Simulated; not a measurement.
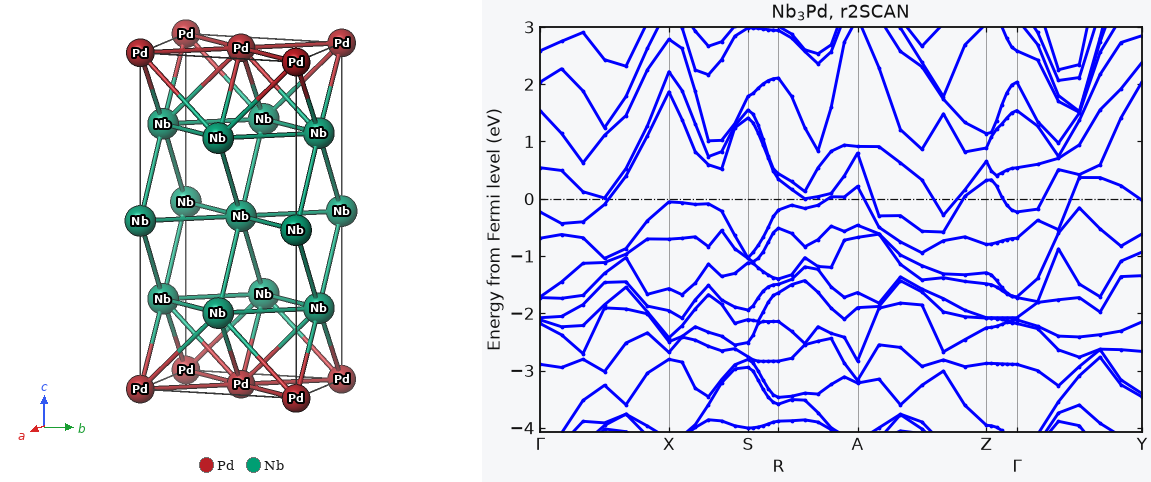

Band structure, beside the structure. Energies are counted from the Fermi level. The path runs straight from each named point to the next. The path has few k points, so lines between them are rough.

System: Nb₃Pd, space group Cmmm (No. 65), 4 atoms in the primitive cell.

Space group Cmmm (No. 65). a = 3.445 Å, b = 4.435 Å, c = 9.077 Å, α = 90.00°, β = 90.00°, γ = 90.00°
```
atom  site  symmetry       x       y       z
  Pd    2a       mmm  0.0000  0.0000  0.0000
  Nb    4l       mm2  0.5000  0.0000  0.2398
  Nb    2d       mmm  0.0000  0.0000  0.5000
```

r2SCAN, all-electron LAPW, no spin polarisation, no spin-orbit coupling, 10×10×3 k mesh, Fermi-Dirac smearing of 0.05 eV.

### Does this material conduct, going by its bands?

A metal: bands cross the Fermi level along this path.

### Which levels at Γ lie nearest to the Fermi level?

At Γ the nearest levels lie 0.23 eV below and 0.54 eV above the Fermi level.

The cell comes from a database of computed structures, and whether it is the stable form of this composition wasn't checked. Bands are joined in order of energy, so crossings between the computed points show as kinks or gaps. In reduced coordinates of the cell that was run, X is (0.401, 0.401, 0), S is (0, 0.5, 0), R is (0, 0.5, 0.5), A is (0.401, 0.401, 0.5), Z is (0, 0, 0.5) and Y is (−0.5, 0.5, 0).

Run time: the r2SCAN band structure behind this (4 atoms in its input) needed 65 s on 2 threads of Arm Neoverse V2, with a peak memory of 0.84 GiB. Launch command: `dft run input.yaml --threads 2 --pin off --max-ram 8192MiB --backend cpu --events-out ev --progress --plain --runs-dir out`. The host was shared, so the time is rough. The program was a development build.
